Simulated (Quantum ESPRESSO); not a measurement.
# BaMn2P2: parallel and opposed starts

Aim: find out which collinear order of BaMn2P2 costs least.

Method: PBE; plane waves with GBRV 1.5 PBE potentials, no spin-orbit coupling, in Quantum ESPRESSO 7.5.

Experimental background.

For BaMn2P2, ThCr2Si2-type tetragonal (polycrystalline, earlier work), “BaMn2P2: Highest magnetic ordering temperature 122-pnictide compound” (2024, arxiv:2402.06432) quotes earlier work: moment (ordered moment per Mn, G-type AFM) 4.2 ± 0.1 μB [Quoted from earlier neutron work on a polycrystalline sample; measurement temperature not …].

### Step 1. Set-up

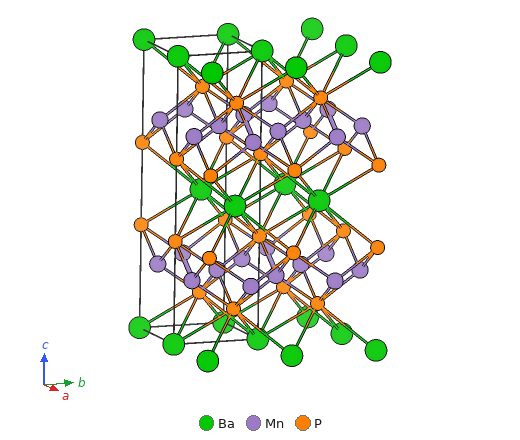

The starting structure, seen slightly off an axis (barium green, manganese light purple, phosphorus orange). 2×2×1 cells are drawn. This picture shows the conventional cell, with its axes. Some periodic images of atoms are drawn too.

The cell comes from the Crystallography Open Database.

### Step 2. Start 1: ferro ++

The signs are those of the starting moments on the seeded atoms, the atoms that are given a moment.

Input file pw.in:

```
&CONTROL
  calculation = 'scf'
  prefix = 'pwscf'
  outdir = './tmp'
  pseudo_dir = './pseudo'
  disk_io = 'nowf'
/
&SYSTEM
  ibrav = 0
  celldm(1) = 8
  nat = 5
  ntyp = 3
  ecutwfc = 40
  ecutrho = 280
  nbnd = 38
  occupations = 'smearing'
  smearing = 'fd'
  degauss = 0.00367493
  nspin = 2
  starting_magnetization(1) = 0
  starting_magnetization(2) = 0.2333
  starting_magnetization(3) = 0
/
&ELECTRONS
  conv_thr = 1d-08
  electron_maxstep = 150
  mixing_beta = 0.3
/
ATOMIC_SPECIES
Ba    137.3270 ba_pbe_v1.uspp.F.UPF
Mn     54.9380 mn_pbe_v1.5.uspp.F.UPF
P      30.9738 p_pbe_v1.5.uspp.F.UPF
CELL_PARAMETERS alat
  -0.4768015228196    0.4768015228196    1.5426070571086
   0.4768015228196   -0.4768015228196    1.5426070571086
   0.4768015228196    0.4768015228196   -1.5426070571086
ATOMIC_POSITIONS crystal
Ba      0.0000000000    0.0000000000    0.0000000000
Mn      0.7500000000    0.2500000000    0.5000000000
Mn      0.2500000000    0.7500000000    0.5000000000
P       0.3570000000    0.3570000000    0.0000000000
P       0.6430000000    0.6430000000    0.0000000000
K_POINTS automatic
12 12 12 0 0 0
```

Started as:

```console
OMP_NUM_THREADS=1 mpirun -n 4 pw.x -nk 4 -in pw.in > pw.out
```

Log:

```text
Program PWSCF v.7.5 starts

     Message from routine setup:
     using ibrav=0 with symmetry is DISCOURAGED, use correct ibrav instead

     K-points division:     npool     =       4
     Subspace diagonalization in iterative solution of the eigenvalue problem:

     G-vector sticks info
     --------------------
     sticks:   dense  smooth     PW     G-vecs:    dense   smooth      PW
     Sum        2957    1685    601                56809    24581    5149

     Using Slab Decomposition

     bravais-lattice index     =            0
     lattice parameter (alat)  =       8.0000  a.u.
     unit-cell volume          =     718.2250 (a.u.)^3
     number of atoms/cell      =            5
     number of atomic types    =            3
     number of electrons       =        50.00
     number of Kohn-Sham states=           38
     kinetic-energy cutoff     =      40.0000  Ry
     charge density cutoff     =     280.0000  Ry
     scf convergence threshold =      1.0E-08
     mixing beta               =       0.3000
     number of iterations used =            8  plain     mixing
     Exchange-correlation=  SLA  PW   PBX  PBC
                           (   1   4   3   4   0   0   0)

     celldm(1)=   8.000000  celldm(2)=   0.000000  celldm(3)=   0.000000
     celldm(4)=   0.000000  celldm(5)=   0.000000  celldm(6)=   0.000000

     crystal axes: (cart. coord. in units of alat)
               a(1) = (  -0.476802   0.476802   1.542607 )
               a(2) = (   0.476802  -0.476802   1.542607 )
               a(3) = (   0.476802   0.476802  -1.542607 )

     reciprocal axes: (cart. coord. in units 2 pi/alat)
               b(1) = (  0.000000  1.048654  0.324127 )
               b(2) = (  1.048654  0.000000  0.324127 )
               b(3) = (  1.048654  1.048654  0.000000 )

     PseudoPot. # 1 for Ba read from file:
     ba_pbe_v1.uspp.F.UPF
     Pseudo is Ultrasoft + core correction, Zval = 10.0
     Generated by new atomic code, or converted to UPF format
     Using radial grid of  907 points,  7 beta functions with:
                l(1) =   0
                l(2) =   0
                l(3) =   1
                l(4) =   1
                l(5) =   2
                l(6) =   2
                l(7) =   3
     Q(r) pseudized with  6 coefficients,  rinner =    1.700   1.700   1.700
                                                       1.700   1.700   1.700
                                                       1.700

     PseudoPot. # 2 for Mn read from file:
     mn_pbe_v1.5.uspp.F.UPF
     Pseudo is Ultrasoft + core correction, Zval = 15.0
     Generated by new atomic code, or converted to UPF format
     Using radial grid of  859 points,  6 beta functions with:
                l(1) =   0
                l(2) =   0
                l(3) =   1
                l(4) =   1
                l(5) =   2
                l(6) =   2
     Q(r) pseudized with  8 coefficients,  rinner =    0.950   0.950   0.950
                                                       0.950   0.950

     PseudoPot. # 3 for P  read from file:
     p_pbe_v1.5.uspp.F.UPF
     Pseudo is Ultrasoft + core correction, Zval =  5.0
     Generated by new atomic code, or converted to UPF format
     Using radial grid of  903 points,  6 beta functions with:
                l(1) =   0
                l(2) =   0
                l(3) =   1
                l(4) =   1
                l(5) =   2
                l(6) =   2
     Q(r) pseudized with  8 coefficients,  rinner =    1.300   1.300   1.300
                                                       1.300   1.300

     atomic species   valence    mass     pseudopotential
     Ba               10.00   137.32700     Ba( 1.00)
     Mn               15.00    54.93800     Mn( 1.00)
     P                 5.00    30.97380     P ( 1.00)

     Starting magnetic structure
     atomic species   magnetization
     Ba              0.000
     Mn              0.233
     P               0.000

     16 Sym. Ops., with inversion, found

   Cartesian axes

     site n.     atom                  positions (alat units)
         1        Ba     tau(   1) = (   0.0000000   0.0000000   0.0000000  )
         2        Mn     tau(   2) = (   0.0000000   0.4768015   0.7713035  )
         3        Mn     tau(   3) = (   0.4768015   0.0000000   0.7713035  )
         4        P      tau(   4) = (  -0.0000000   0.0000000   1.1014214  )
         5        P      tau(   5) = (  -0.0000000  -0.0000000   1.9837927  )

     number of k points=   163  Fermi-Dirac smearing, width (Ry)=  0.0037

     Number of k-points >= 100: set verbosity='high' to print them.

     Dense  grid:    56809 G-vectors     FFT dimensions: (  72,  72,  72)

     Smooth grid:    24581 G-vectors     FFT dimensions: (  60,  60,  60)

     Check: negative core charge=   -0.000025
     Generating pointlists ...
     new r_m :   0.3324 (alat units)  2.6592 (a.u.) for type    1
     new r_m :   0.2392 (alat units)  1.9138 (a.u.) for type    2
     new r_m :   0.2392 (alat units)  1.9138 (a.u.) for type    3

     Initial potential from superposition of free atoms

     starting charge      48.9845, renormalised to      50.0000

     negative rho (up, down):  4.827E-02 4.829E-02
     Starting wfcs are   47 randomized atomic wfcs

     Self-consistent Calculation

     iteration #  1     ecut=    40.00 Ry     beta= 0.30
     Davidson diagonalization with overlap
     ethr =  1.00E-02,  avg # of iterations =  4.0

     negative rho (up, down):  4.635E-02 4.637E-02

     total energy              =    -523.39487655 Ry
     estimated scf accuracy    <       1.97002934 Ry

     total magnetization       =     5.21 Bohr mag/cell
     absolute magnetization    =     5.58 Bohr mag/cell

     iteration #  2     ecut=    40.00 Ry     beta= 0.30
     Davidson diagonalization with overlap
     ethr =  3.94E-03,  avg # of iterations =  2.4

     negative rho (up, down):  4.600E-02 4.605E-02

     total energy              =    -523.45160968 Ry
     estimated scf accuracy    <       4.53654093 Ry

     total magnetization       =     4.08 Bohr mag/cell
     absolute magnetization    =     4.91 Bohr mag/cell

     iteration #  3     ecut=    40.00 Ry     beta= 0.30
     Davidson diagonalization with overlap
     ethr =  3.94E-03,  avg # of iterations =  1.3

     negative rho (up, down):  4.461E-02 4.476E-02

     total energy              =    -523.94247549 Ry
     estimated scf accuracy    <       0.10635819 Ry

     total magnetization       =     5.76 Bohr mag/cell
     absolute magnetization    =     6.22 Bohr mag/cell

     [... further iterations left out ...]

     iteration # 13     ecut=    40.00 Ry     beta= 0.30
     Davidson diagonalization with overlap
     ethr =  8.46E-11,  avg # of iterations =  2.1

     negative rho (up, down):  4.294E-02 4.335E-02

     total energy              =    -523.96161434 Ry
     estimated scf accuracy    <       0.00000003 Ry

     total magnetization       =     5.70 Bohr mag/cell
     absolute magnetization    =     6.37 Bohr mag/cell

     iteration # 14     ecut=    40.00 Ry     beta= 0.30
     Davidson diagonalization with overlap
     ethr =  6.95E-11,  avg # of iterations =  3.2

     negative rho (up, down):  4.294E-02 4.335E-02

     total energy              =    -523.96161448 Ry
     estimated scf accuracy    <       0.00000007 Ry

     total magnetization       =     5.69 Bohr mag/cell
     absolute magnetization    =     6.36 Bohr mag/cell

     iteration # 15     ecut=    40.00 Ry     beta= 0.30
     Davidson diagonalization with overlap
     ethr =  6.95E-11,  avg # of iterations =  3.0

     negative rho (up, down):  4.294E-02 4.335E-02

     total energy              =    -523.96161443 Ry
     estimated scf accuracy    <       0.00000004 Ry

     total magnetization       =     5.69 Bohr mag/cell
     absolute magnetization    =     6.36 Bohr mag/cell

     iteration # 16     ecut=    40.00 Ry     beta= 0.30
     Davidson diagonalization with overlap
     ethr =  6.95E-11,  avg # of iterations =  3.1

     negative rho (up, down):  4.294E-02 4.335E-02

     Magnetic moment per site  (integrated on atomic sphere of radius R)
     atom   1 (R=0.332)  charge=  7.9009  magn=  0.0109
     atom   2 (R=0.239)  charge= 13.1160  magn=  2.7573
     atom   3 (R=0.239)  charge= 13.1160  magn=  2.7573
     atom   4 (R=0.239)  charge=  3.0553  magn= -0.1027
     atom   5 (R=0.239)  charge=  3.0553  magn= -0.1027

     End of self-consistent calculation

     Number of k-points >= 100: set verbosity='high' to print the bands.

     the Fermi energy is    10.3157 ev

!    total energy              =    -523.96161458 Ry
     estimated scf accuracy    <          9.2E-09 Ry
     smearing contrib. (-TS)   =      -0.00327991 Ry
     internal energy E=F+TS    =    -523.95833467 Ry

     The total energy is F=E-TS. E is the sum of the following terms:
     one-electron contribution =    -369.41251303 Ry
     hartree contribution      =     203.28079195 Ry
     xc contribution           =     -92.73175931 Ry
     ewald contribution        =    -265.09485429 Ry

     total magnetization       =     5.69 Bohr mag/cell
     absolute magnetization    =     6.36 Bohr mag/cell

     convergence has been achieved in  16 iterations

=------------------------------------------------------------------------------=
   JOB DONE.
=------------------------------------------------------------------------------=
```

Wall time 13 min (4 MPI ranks of Arm Neoverse V1, shared host); peak memory 1.4 GiB.

Spin moment in the atom's sphere by atom:

```csv
atom,spin moment in the atom's sphere (μB)
Ba1,0.01
Mn2,2.76
Mn3,2.76
P4,-0.10
P5,-0.10
```

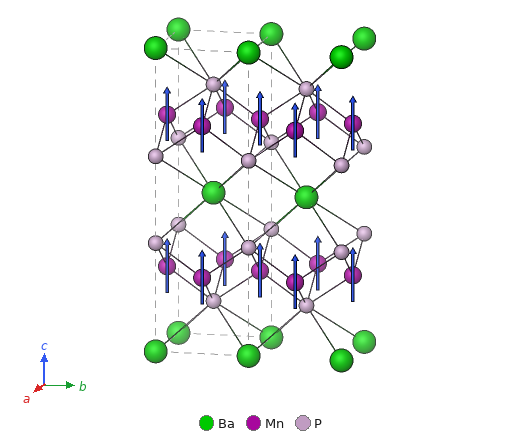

Spin moment in the atom's sphere as arrows, the longest 2.76 μB. Up and down stand for the sign. Arrows give size and sign along the axis of quantisation, drawn up and down the page. 1×2×1 conventional cells are drawn. Some periodic images of atoms are drawn too.

Read from the output:

* smearing term TS: 0.04463 eV
* magnetization: 5.691 μB
* absolute magnetization: 6.361 μB
* final state: ferromagnetic

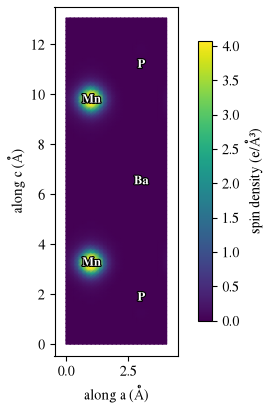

Spin density in the ac plane of the conventional cell at fractional y = 0.000, with atoms of Ba and Mn and P within 0.2 Å of it. The map starts off the cell's origin, so that atoms lie inside it.

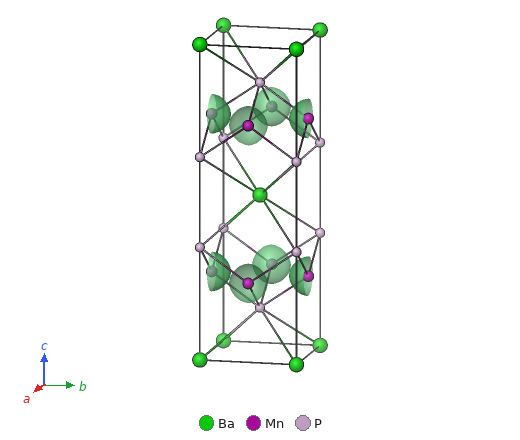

Surface of spin density = 0.33 e/Å³, which holds about 70 % of the integral of its size.

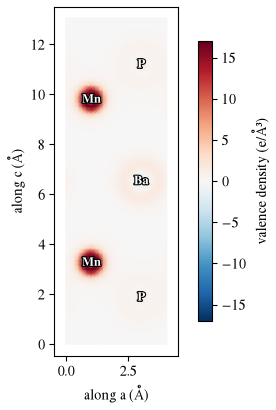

Valence density in the ac plane of the conventional cell at fractional y = 0.000, with atoms of Ba and Mn and P within 0.2 Å of it. It is the smooth field of the valence electrons, not physical close to the nuclei. The map starts off the cell's origin, so that atoms lie inside it.

(Continued in part 2 of 2.)

[Logs and program files are shortened in this print: banners, set-up blocks, solver, clock and traceback lines can be left out without a mark of their own.]

[Logs are printed without paths, hosts, clocks, repeated set-up lines and the standing remarks that a program may print on its own settings, such as how far it seeks lower states.]

[Hosts, paths, dates, database ids (printed as entryN), source tags and the programs' standing remarks are cut or masked in the printed files.]

[Where a cell is said to come from a database of computed structures, the database is the Materials Project.]
